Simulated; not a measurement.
**Charge state 0 of Al_Sr in SrO (Fm-3m)**

Wanted: the geometry of Al_Sr at charge 0 in SrO (Fm-3m), and the states that it brings. We take a cell of 54 host atoms with 1 Sr taken out and 1 Al put in.

Program: an electronic-structure code. Level of theory: plane-wave PAW DFT, r2SCAN; relaxation and single points of a defect supercell. Results are calculated unless marked as measured.

## Step 1: Starting point

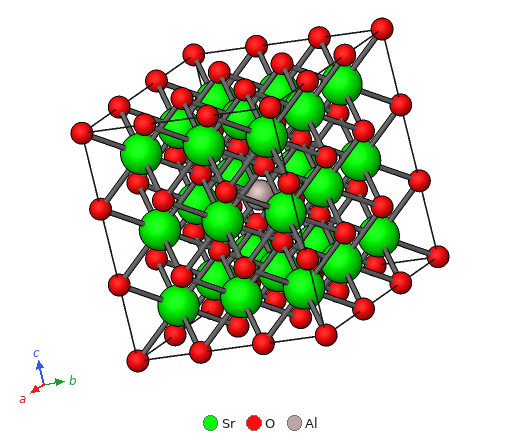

The cell as given, slightly off an axis (strontium green, oxygen red, aluminium light grey). Bonds to atoms that aren't drawn are left out. Some periodic images of atoms are drawn too.

The cell holds 54 atoms: 26 Sr, 27 O and 1 Al. Its edges and angles: a = 10.947 Å, b = 10.947 Å, c = 10.947 Å, α = 60.0°, β = 60.0°, γ = 60.0°. It derives from SrO (space group Fm-3m). Nearest the centre at fractional (0.500, 0.500, 0.500): Al27 at 0.00 Å, O30 at 2.58 Å, O36 at 2.58 Å, O52 at 2.58 Å, O48 at 2.58 Å, O46 at 2.58 Å, O34 at 2.58 Å, Sr11 at 3.65 Å.

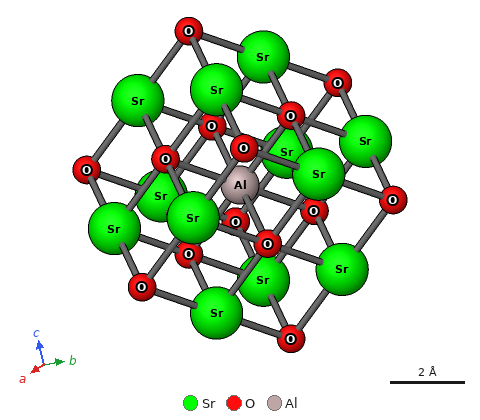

The atoms within 5 Å of the centre.

Coordinates:

```xyz
54
Lattice="0.0000 7.7404 7.7404 7.7404 0.0000 7.7404 7.7404 7.7404 0.0000" Properties=species:S:1:pos:R:3 pbc="T T T"
Sr    2.5801    2.5801    2.5801
O     0.0000    0.0000    0.0000
Sr    5.1603    5.1603    2.5801
O     2.5801    2.5801    0.0000
Sr    7.7404    7.7404    2.5801
O     5.1603    5.1603    0.0000
Sr    5.1603    2.5801    5.1603
O     2.5801    0.0000    2.5801
Sr    7.7404    5.1603    5.1603
O     5.1603    2.5801    2.5801
Sr   10.3205    7.7404    5.1603
O     7.7404    5.1603    2.5801
Sr    7.7404    2.5801    7.7404
O     5.1603    0.0000    5.1603
Sr   10.3205    5.1603    7.7404
O     7.7404    2.5801    5.1603
Sr   12.9007    7.7404    7.7404
O    10.3205    5.1603    5.1603
Sr    2.5801    5.1603    5.1603
O     0.0000    2.5801    2.5801
Sr    5.1603    7.7404    5.1603
O     2.5801    5.1603    2.5801
Sr    7.7404   10.3205    5.1603
O     5.1603    7.7404    2.5801
Sr    5.1603    5.1603    7.7404
O     2.5801    2.5801    5.1603
Al    7.7404    7.7404    7.7404
O     5.1603    5.1603    5.1603
Sr   10.3205   10.3205    7.7404
O     7.7404    7.7404    5.1603
Sr    7.7404    5.1603   10.3205
O     5.1603    2.5801    7.7404
Sr   10.3205    7.7404   10.3205
O     7.7404    5.1603    7.7404
Sr   12.9007   10.3205   10.3205
O    10.3205    7.7404    7.7404
Sr    2.5801    7.7404    7.7404
O     0.0000    5.1603    5.1603
Sr    5.1603   10.3205    7.7404
O     2.5801    7.7404    5.1603
Sr    7.7404   12.9007    7.7404
O     5.1603   10.3205    5.1603
Sr    5.1603    7.7404   10.3205
O     2.5801    5.1603    7.7404
Sr    7.7404   10.3205   10.3205
O     5.1603    7.7404    7.7404
Sr   10.3205   12.9007   10.3205
O     7.7404   10.3205    7.7404
Sr    7.7404    7.7404   12.9007
O     5.1603    5.1603   10.3205
Sr   10.3205   10.3205   12.9007
O     7.7404    7.7404   10.3205
Sr   12.9007   12.9007   12.9007
O    10.3205   10.3205   10.3205
```

Known beforehand: the electronic dielectric constant, 3.86, and the static one, 21.43, computed on the host (DFPT, PBEsol, on the r2SCAN cell), and a cell off the functional's own equilibrium shifts the ionic part.

The cell's shortest repeat is 10.9 Å.

The total moment is held at 1 μB.

## Step 2: Relaxing the atoms, r2SCAN

Each atom starts 0.05 Å or so off its site in a random direction: a symmetric start keeps its symmetry, and would miss off-centre moves and Jahn–Teller distortions. Forces are taken at one point at (¼, ¼, ¼). The electron count is odd, so at least one spin is unpaired; this run locks the moment at 1 μB.

Input file q0_M1.relax/input.yaml:

```yaml
crystal:
  lattice:
    - [0.0, 2.58013597, 2.58013597]
    - [2.58013597, 0.0, 2.58013597]
    - [2.58013597, 2.58013597, 0.0]
  atoms:
    - { symbol: Sr, position: [0.5, 0.5, 0.5] }
    - { symbol: O, position: [0.0, 0.0, 0.0] }
  supercell: [3, 3, 3]
  defects: [{ substitution: { at: 26, symbol: Al } }]
basis:
  ecutwfc: 500
  xc_grid: 2
hamiltonian:
  xc: r2scan
  pseudopotentials: { kind: paw, paw: { folder: soft_1 } }
kpoints:
  mp_grid: { grid: [1, 1, 1], shift: [0.25, 0.25, 0.25] }
magnetization:
  spin_polarized: true
  initial_magnetization: 1
  spin_locking: { lock_magnetization: hard }
scf:
  occupations: { method: fixed }
  max_iter: 60
output:
  forces: true
  charged_corrections: { epsilon: 3.86, static_epsilon: 21.43 }
relax:
  f_tol: 0.02
  max_steps: 80
  random_displacement: { amplitude: 0.05, seed: 6564 }
checkpoint:
  write: "../q0_M1.relax.run"
  compress: false
  write_wavefunctions: true
  write_every: 100000
```

Command:

```console
$ dft run input.yaml --threads 4 --pin off --max-ram 15073MiB --backend cpu --events-out ev --progress --plain --runs-dir out
```

Numbers of over 12 decimals in the logs are rounded to 6 here.

The log of the run:

```text
[... repeated set-up lines and file paths are left out, and long positions are rounded to six places ...]
Warning: This run holds its total moment fixed (magnetization.spin_locking.lock_magnetization: hard) and mixes its density by anderson or broyden (scf.mixing.algorithm, typed or taken by auto). [...]
Engine: dft, aarch64-unknown-linux-gnu
Pseudopotentials: kind: paw
Pseudopotential: Sr, paw, valence charge 10, recommended cutoff 500 eV (meta_gga), soft_1/Sr.paw
Pseudopotential: O, paw, valence charge 6, recommended cutoff 500 eV (meta_gga), soft_1/O.paw
Pseudopotential: Al, paw, valence charge 3, recommended cutoff 500 eV (meta_gga), soft_1/Al.paw
Functional definition: r2SCAN
  parameter k0 = 0.174
  parameter k1 = 0.065
  parameter a1 = 4.9479
  exchange = r2scan_x(k0 = k0, k1 = k1, a1 = a1)
  correlation = r2scan_c
Crystal: 54 atoms, lattice volume = 927.516 Å³
Basis set: ecut = 500 eV, 23505 PW (Γ), exchange–correlation on 160×160×160 points (8 copies of the dense FFT grid, shifted against one another)
Bands: 267, of which v1, the nominal top of the filled ones, is band 213 counted from 1 (212 counted from 0)
Symmetry: 1 space group operations
k-points: 1
Non-local potential: Sr, projectors of the file, l = 0: 3, l = 1: 2, l = 2: 2
Non-local potential: O, projectors of the file, l = 0: 2, l = 1: 2, l = 2: 1
Non-local potential: Al, projectors of the file, l = 0: 2, l = 1: 2, l = 2: 1
PAW form: soft (Blöchl's): semilocal exchange-correlation on the pseudo side does not see the compensation charge
PAW frozen core: Sr, regenerated for the run's functional (the file was generated under x = pbe(κ = 0.804, μ = 0.219515), c = pbe(β = 0.066725))
PAW frozen core: O, regenerated for the run's functional (the file was generated under x = pbe(κ = 0.804, μ = 0.219515), c = pbe(β = 0.066725))
PAW frozen core: Al, regenerated for the run's functional (the file was generated under x = pbe(κ = 0.804, μ = 0.219515), c = pbe(β = 0.066725))
PAW one-centre angular grid: Sr, 302 points (default); XC on 160 Gauss nodes
PAW one-centre angular grid: O, 302 points (default); XC on 160 Gauss nodes
PAW one-centre angular grid: Al, 302 points (default); XC on 160 Gauss nodes
Initial density: superposition of atomic densities (chi_scale 0.1, normalization cell, long waves kept (reshape's long-wave potential 0.19 eV rms))
Starting moments: Σ|m| = 1 μB on 54 of 54 sites
Initial wavefunctions: pseudopotential atomic-orbital guess
Functional: x = r2scan, c = r2scan; τ floored in thin density (d = 2e-4 eV/Å³)
SCF iter   1: F=—  HF=-108414.539600 eV  |F-HF|=—  |Δ(HF+E_count)|=         —  Δρ=3.83e-2 (↑3.83e-2 ↓3.77e-2)  dr2=5.80e1  dr2_τ=5.01e-1  dr2_m=1.06e-2  M=1.000 μB ∫|m|=1.013 μB  β_m=1.20  ethr=3.10e-3  ⟨swp⟩=8.0  Hψ=2523  notcnv=2  defer=108
preconditioner: auto → Resta (q_TF=auto, 2.396 Å⁻¹)  ε∞=3.2  [insulator: Δε(μ)=0.015 eV  Ē_g=16.018 eV  n_scr=180 (ndim 8)  ℏωp=23.5 eV  f_vac=0.000  ε∞_Penn≈3.2]
spin=Collinear: Resta preconditioning applied to the charge; magnetization (m = ρ↑ − ρ↓) channel mixes plain (no charge-response kernel on spin).
SCF iter   2: F=—  HF=-108409.580208 eV  |F-HF|=—  |Δ(HF+E_count)|=    4.96e0  Δρ=1.67e-2 (↑1.58e-2 ↓1.67e-2)  dr2=1.22e1  dr2_τ=1.80e-1  dr2_m=5.67e-2  M=1.000 μB ∫|m|=1.092 μB  β_m=1.20  ethr=3.10e-3  ⟨swp⟩=6.0  Hψ=798  notcnv=0  defer=108  κ⁻¹=1.0e0(r=1)
SCF iter   3: F=—  HF=-108409.661887 eV  |F-HF|=—  |Δ(HF+E_count)|=   8.17e-2  Δρ=1.02e-2 (↑1.02e-2 ↓9.96e-3)  dr2=5.15e0  dr2_τ=3.36e-2  dr2_m=2.91e-3  M=1.000 μB ∫|m|=1.154 μB  β_m=1.20  ethr=2.87e-3  ⟨swp⟩=4.0  Hψ=760  notcnv=0  defer=103  κ⁻¹=3.9e-2(r=2)
SCF iter   4: F=—  HF=-108410.549628 eV  |F-HF|=—  |Δ(HF+E_count)|=   8.88e-1  Δρ=4.49e-3 (↑3.95e-3 ↓4.49e-3)  dr2=6.40e-1  dr2_τ=6.80e-3  dr2_m=1.10e-2  M=1.000 μB ∫|m|=1.204 μB  β_m=1.20  ethr=1.21e-3  ⟨swp⟩=4.5  Hψ=1028  notcnv=0  defer=103  κ⁻¹=1.1e-2(r=3)
SCF iter   5: F=—  HF=-108410.705843 eV  |F-HF|=—  |Δ(HF+E_count)|=   1.56e-1  Δρ=2.34e-3 (↑2.34e-3 ↓2.24e-3)  dr2=1.71e-1  dr2_τ=2.26e-3  dr2_m=9.60e-4  M=1.000 μB ∫|m|=1.170 μB  β_m=1.20  ethr=1.51e-4  ⟨swp⟩=5.0  Hψ=750  notcnv=0  defer=105  κ⁻¹=2.5e-3(r=4)
SCF iter   6: F=—  HF=-108410.738045 eV  |F-HF|=—  |Δ(HF+E_count)|=   3.22e-2  Δρ=1.24e-3 (↑1.24e-3 ↓1.21e-3)  dr2=4.54e-2  dr2_τ=6.85e-4  dr2_m=8.80e-4  M=1.000 μB ∫|m|=1.148 μB  β_m=1.20  ethr=4.01e-5  ⟨swp⟩=3.5  Hψ=607  notcnv=0  defer=105  κ⁻¹=8.3e-4(r=5)
SCF iter   7: F=—  HF=-108410.749695 eV  |F-HF|=—  |Δ(HF+E_count)|=   1.17e-2  Δρ=3.98e-4 (↑3.98e-4 ↓3.93e-4)  dr2=4.32e-3  dr2_τ=9.32e-5  dr2_m=2.45e-5  M=1.000 μB ∫|m|=1.150 μB  β_m=1.20  ethr=1.07e-5  ⟨swp⟩=5.0  Hψ=615  notcnv=0  defer=105  κ⁻¹=1.5e-4(r=6)
SCF iter   8: F=—  HF=-108410.753545 eV  |F-HF|=—  |Δ(HF+E_count)|=   3.85e-3  Δρ=1.94e-4 (↑1.85e-4 ↓1.94e-4)  dr2=9.46e-4  dr2_τ=1.73e-5  dr2_m=3.15e-6  M=1.000 μB ∫|m|=1.152 μB  β_m=1.20  ethr=1.02e-6  ⟨swp⟩=3.0  Hψ=1045  notcnv=0  defer=105  κ⁻¹=8.1e-6(r=7)
SCF iter   9: F=—  HF=-108410.753790 eV  |F-HF|=—  |Δ(HF+E_count)|=   2.46e-4  Δρ=8.95e-5 (↑8.95e-5 ↓8.47e-5)  dr2=1.57e-4  dr2_τ=6.46e-6  dr2_m=1.23e-6  M=1.000 μB ∫|m|=1.152 μB  β_m=1.20  ethr=2.23e-7  ⟨swp⟩=2.0  Hψ=724  notcnv=0  defer=105  κ⁻¹=4.7e-6(r=8)
SCF iter  10: F=—  HF=-108410.753904 eV  |F-HF|=—  |Δ(HF+E_count)|=   1.14e-4  Δρ=3.20e-5 (↑3.20e-5 ↓3.13e-5)  dr2=2.12e-5  dr2_τ=5.34e-7  dr2_m=1.76e-7  M=1.000 μB ∫|m|=1.151 μB  β_m=1.20  ethr=3.68e-8  ⟨swp⟩=2.5  Hψ=774  notcnv=0  defer=105  κ⁻¹=2.7e-6(r=8)
SCF iter  11: F=-108410.753913 eV  HF=-108410.753910 eV  |F-HF|=3.44e-6  |Δ(HF+E_count)|=   5.13e-6  Δρ=2.07e-5 (↑2.07e-5 ↓2.06e-5)  dr2=8.16e-6  dr2_τ=2.20e-7  dr2_m=3.53e-8  M=1.000 μB ∫|m|=1.151 μB  ethr=2.35e-9  ⟨swp⟩=4.0  Hψ=1553  notcnv=0
SCF 1 converged in 11 iterations: F = -108410.753913 eV  dr2 = 8.16e-6
  greatest PAW one-centre occupation: 0.989 electrons in one spin orbital (limit 2), on the Sr atom at site 4 (counted from 0), in its partial waves of l = 0
relax step   1: F+E_penalty+E_count = -108410.75391297 eV  Δ(F+E_penalty+E_count) = +0.000e0 eV  max|allowed force component| = 6.255e-1 eV/Å  Δτ_max = 0.0000 Å  (11 SCF iters, dr2 threshold 1.00e-5 eV, accepted)
[... the SCF cycles and remarks between the steps are left out from here to the last step ...]
relax step   2: F+E_penalty+E_count = -108409.81414739 eV  Δ(F+E_penalty+E_count) = +9.398e-1 eV  max|allowed force component| = 1.309e0 eV/Å  Δτ_max = 0.1949 Å  (9 SCF iters, dr2 threshold 2.45e-5 eV, rejected (line search))
[...]
relax step   8: F+E_penalty+E_count = -108413.22509002 eV  Δ(F+E_penalty+E_count) = -2.880e-1 eV  max|allowed force component| = 1.261e-1 eV/Å  Δτ_max = 0.1974 Å  (7 SCF iters, dr2 threshold 1.00e-4 eV, accepted)
relax step   9: F+E_penalty+E_count = -108413.23385771 eV  Δ(F+E_penalty+E_count) = -8.768e-3 eV  max|allowed force component| = 2.900e-2 eV/Å  Δτ_max = 0.0222 Å  (8 SCF iters, dr2 threshold 9.94e-7 eV, accepted)
SCF iter   1: F=—  HF=-108413.231605 eV  |F-HF|=—  |Δ(HF+E_count)|=         —  Δρ=1.04e-4 (↑1.02e-4 ↓1.04e-4)  dr2=4.01e-4  dr2_τ=9.45e-4  dr2_m=2.62e-6  M=1.000 μB ∫|m|=1.078 μB  β_m=1.20  ethr=5.48e-7  ⟨swp⟩=5.0  Hψ=1278  notcnv=0  defer=105
SCF iter   2: F=—  HF=-108413.232490 eV  |F-HF|=—  |Δ(HF+E_count)|=   8.85e-4  Δρ=6.67e-5 (↑6.65e-5 ↓6.67e-5)  dr2=1.68e-4  dr2_τ=1.92e-6  dr2_m=5.98e-8  M=1.000 μB ∫|m|=1.078 μB  β_m=1.20  ethr=9.44e-8  ⟨swp⟩=2.0  Hψ=977  notcnv=0  defer=104  κ⁻¹=1.0e0(r=1)
SCF iter   3: F=—  HF=-108413.232462 eV  |F-HF|=—  |Δ(HF+E_count)|=   2.76e-5  Δρ=3.66e-5 (↑3.66e-5 ↓3.62e-5)  dr2=4.61e-5  dr2_τ=4.85e-7  dr2_m=1.72e-8  M=1.000 μB ∫|m|=1.078 μB  β_m=1.20  ethr=3.96e-8  ⟨swp⟩=2.5  Hψ=734  notcnv=0  defer=103  κ⁻¹=4.0e-2(r=2)
SCF iter   4: F=—  HF=-108413.234163 eV  |F-HF|=—  |Δ(HF+E_count)|=   1.70e-3  Δρ=1.25e-5 (↑1.25e-5 ↓1.14e-5)  dr2=3.82e-6  dr2_τ=6.98e-8  dr2_m=2.26e-8  M=1.000 μB ∫|m|=1.078 μB  β_m=1.20  ethr=1.08e-8  ⟨swp⟩=2.0  Hψ=812  notcnv=0  defer=95  κ⁻¹=1.4e-3(r=3)
SCF iter   5: F=—  HF=-108413.234164 eV  |F-HF|=—  |Δ(HF+E_count)|=   4.01e-7  Δρ=7.03e-6 (↑6.45e-6 ↓7.03e-6)  dr2=1.34e-6  dr2_τ=1.81e-8  dr2_m=3.99e-9  M=1.000 μB ∫|m|=1.078 μB  β_m=1.20  ethr=8.98e-10  ⟨swp⟩=2.0  Hψ=525  notcnv=0  defer=95  κ⁻¹=4.3e-4(r=4)
SCF iter   6: F=—  HF=-108413.234164 eV  |F-HF|=—  |Δ(HF+E_count)|=   1.30e-7  Δρ=2.13e-6 (↑2.13e-6 ↓1.77e-6)  dr2=1.07e-7  dr2_τ=2.65e-9  dr2_m=2.35e-9  M=1.000 μB ∫|m|=1.078 μB  β_m=1.20  ethr=3.16e-10  ⟨swp⟩=2.0  Hψ=811  notcnv=0  defer=95  κ⁻¹=8.5e-5(r=5)
SCF iter   7: F=-108413.234164 eV  HF=-108413.234164 eV  |F-HF|=9.27e-9  |Δ(HF+E_count)|=   3.57e-8  Δρ=1.33e-6 (↑1.27e-6 ↓1.33e-6)  dr2=3.41e-8  dr2_τ=7.19e-10  dr2_m=8.76e-11  M=1.000 μB ∫|m|=1.078 μB  ethr=2.35e-11  ⟨swp⟩=4.5  Hψ=1395  notcnv=0
SCF 10 converged in 7 iterations: F = -108413.234164 eV  dr2 = 3.41e-8
relax step  10: F+E_penalty+E_count = -108413.23416387 eV  Δ(F+E_penalty+E_count) = -3.062e-4 eV  max|allowed force component| = 1.426e-2 eV/Å  Δτ_max = 0.0041 Å  (7 SCF iters, accepted)
NSCF: frozen V_eff on 1 k-points
the band table was solved once a step of the walk had ended and its energy, with any forces and stress, was formed, with the checks that follow a solve (2879 applications of the Hamiltonian). They found nothing against the state; [...]
iter 1 solved again at ethr=8.07e-12 eV; its pass at ethr=3.10e-3 eV (dr2=3.43e-8 eV) is discarded
SCF iter   1: F=—  HF=-108413.234164 eV  |F-HF|=—  |Δ(HF+E_count)|=         —  Δρ=1.33e-6 (↑1.28e-6 ↓1.33e-6)  dr2=3.42e-8  dr2_τ=7.20e-10  dr2_m=8.62e-11  M=1.000 μB ∫|m|=1.078 μB  β_m=1.20  ethr=8.07e-12  ⟨swp⟩=1.0  Hψ=1490  notcnv=0
SCF iter   2: F=-108413.234164 eV  HF=-108413.234164 eV  |F-HF|=6.84e-9  |Δ(HF+E_count)|=   5.09e-9  Δρ=9.51e-7 (↑9.49e-7 ↓9.51e-7)  dr2=1.96e-8  dr2_τ=3.83e-10  dr2_m=3.31e-12  M=1.000 μB ∫|m|=1.078 μB  ethr=8.05e-12  ⟨swp⟩=2.5  Hψ=968  notcnv=0
SCF 11 converged in 2 iterations: F = -108413.234164 eV  dr2 = 1.96e-8
NSCF: frozen V_eff on 1 k-points
the band table was solved once a step of the walk had ended and its energy, with any forces and stress, was formed, with the checks that follow a solve (1912 applications of the Hamiltonian). They found nothing against the state; [...]
SCF converged after 2 iterations
Stability not checked: this state was not tested for a lower state beside it, because the mixer in use, unlike msr1, does not test its closes by its own steps (another_mixer; see scf.mixing.algorithm and scf.lower_state_search)
Magnetization: 1.0000 μB (213.0000 up, 212.0000 down)
Absolute magnetization: 1.0808 μB (∫|ρ↑−ρ↓|, with the PAW one-centre terms)
Spin contamination: 0.0046 ħ² per cell (⟨S²⟩ above its minimum at these occupations)
Per-site moments (μB) at R_I (Å): [(0.000111992, 1.063742), (0.00384275, 1.027018), (0.000105273, 1.063519), [... 51 left out ...]
Free energy (F): -108413.234164 eV
Harris-Foulkes:  -108413.234164 eV  (|F-HF|=6.84e-9)
Internal energy: -108413.234164 eV  (E = F + TS)
E sigma→0 (E₀):  -108413.234164 eV
Fermi energy:    10.255246 (↑ 10.255246, ↓ 7.344776) eV
--- Per-component energies (eV) ---
  E_band       = -1930.022835
  E_kinetic    = 10739.455275
  E_local      = -23964.197809  (includes V_loc(G=0)·N_el)
  E_nonlocal   = 7451.491766
  E_hartree    = 6533.483332
  E_xc         = -6296.382658
  E_vxc        = -7306.020425  (∫ρ·V_xc dr)
  E_paw        = -75423.389625  (= ΣΔE_a)
  E_vpaw       = -2337.567651  (= ΣTr[D̂ρ^β])
  E_aug_tail   = 0.007252  (compensation charges beyond the density's cutoff)
  E_vtau       = 419.842457  (kinetic-family band-sum trace: ∫τ·v_τ [+ j·A + Jᵃ·Aᵃ] dr)
  E_ewald      = -27448.982237
  E_core_change = -4.719460  (= ΣΔE_core)
  E_smearing   = -0.000000  (= −TS)
  E_closure    = 0.000000  (closes the sum)
  Σ components = -108413.234164   (vs F -108413.234164, Δ=0.00e0)
--- Forces (eV/Å), atoms counted from 1 ---
  atom   1  Sr    -0.00061276     0.00008864     0.00015553
  atom   2  O      0.00009044     0.00027242     0.00098260
  [... 6 atoms left out ...]
  atom   9  Sr    -0.00031473    -0.00222865    -0.00200694
  [... 1 atom left out ...]
  atom  11  Sr     0.00222663    -0.00034034    -0.00194724
  [... 3 atoms left out ...]
  atom  15  Sr     0.00102670    -0.00107143    -0.00059842
  [... 11 atoms left out ...]
  atom  27  Al     0.01331355    -0.01210892    -0.01435515
  [... 2 atoms left out ...]
  atom  30  O     -0.00779913     0.00570584     0.00327871
  [... 3 atoms left out ...]
  atom  34  O     -0.00480559     0.00433559     0.00619438
  [... 1 atom left out ...]
  atom  36  O     -0.00436762     0.00444439     0.00718572
  [... 9 atoms left out ...]
  atom  46  O      0.00236617     0.00041862     0.00009531
  [... 1 atom left out ...]
  atom  48  O     -0.00100630    -0.00235853    -0.00051898
  [... 3 atoms left out ...]
  atom  52  O      0.00005267    -0.00019905    -0.00299345
  [... 2 atoms left out ...]
  max |Σ_I F_I| component: 1.34e-2 eV/Å
--- Band table (eV) ---
  k-point 0 ↑: bands = ["-26.2625", "-26.2237", "-26.2226", "-26.0857", [... 259 left out ...] "15.2837", "15.3890", "15.4335", "15.6338"]
  k-point 0 ↓: bands = ["-26.2599", "-26.2210", "-26.2199", "-26.0856", [... 259 left out ...] "15.3050", "15.3999", "15.4435", "15.6497"]
--- Relaxed structure (10 steps of the walk, 9 accepted, 0 SCFs on fresh bases) ---
  F+E_penalty+E_count = -108413.23416387 eV   max|allowed force component| = 1.426e-2 eV/Å
  atoms:
    - { symbol: Sr, position: [0.164960, 0.166905, 0.167331] }
    - { symbol: O, position: [0.019740, -0.007100, -0.006643] }
    [... 6 atoms left out ...]
    - { symbol: Sr, position: [0.154877, 0.501139, 0.501578] }
    [... 1 atom left out ...]
    - { symbol: Sr, position: [0.154853, 0.501167, 0.841738] }
    [... 3 atoms left out ...]
    - { symbol: Sr, position: [0.154833, 0.841329, 0.501603] }
    [... 11 atoms left out ...]
    - { symbol: Al, position: [0.421836, 0.525582, 0.525980] }
    [... 2 atoms left out ...]
    - { symbol: O, position: [0.343863, 0.370986, 0.642383] }
    [... 3 atoms left out ...]
    - { symbol: O, position: [0.343861, 0.641938, 0.371383] }
    [... 1 atom left out ...]
    - { symbol: O, position: [0.343741, 0.641849, 0.642318] }
    [... 9 atoms left out ...]
    - { symbol: O, position: [0.684172, 0.313542, 0.313980] }
    [... 1 atom left out ...]
    - { symbol: O, position: [0.684010, 0.313544, 0.687684] }
    [... 3 atoms left out ...]
    - { symbol: O, position: [0.684023, 0.687245, 0.313965] }
    [... 2 atoms left out ...]
```

Run time: 7.4 min. Hardware: 4 threads of Arm Neoverse V1, shared host; peak memory 3.8 GiB.

(Continued in part 2 of 2.)

[Logs are printed without paths, hosts, clocks, repeated set-up lines and the standing remarks that a program may print on its own settings, such as how far it seeks lower states.]

[Hosts, paths, dates, database ids (printed as entryN), source tags and the programs' standing remarks are cut or masked in the printed files.]

[A defect's name tells the site on which it was built; relaxed atoms can leave that site.]

[For some hosts the program warned that the k-mesh of the response run may be too coarse for force constants and the static dielectric constant; such warnings are not shown here.]
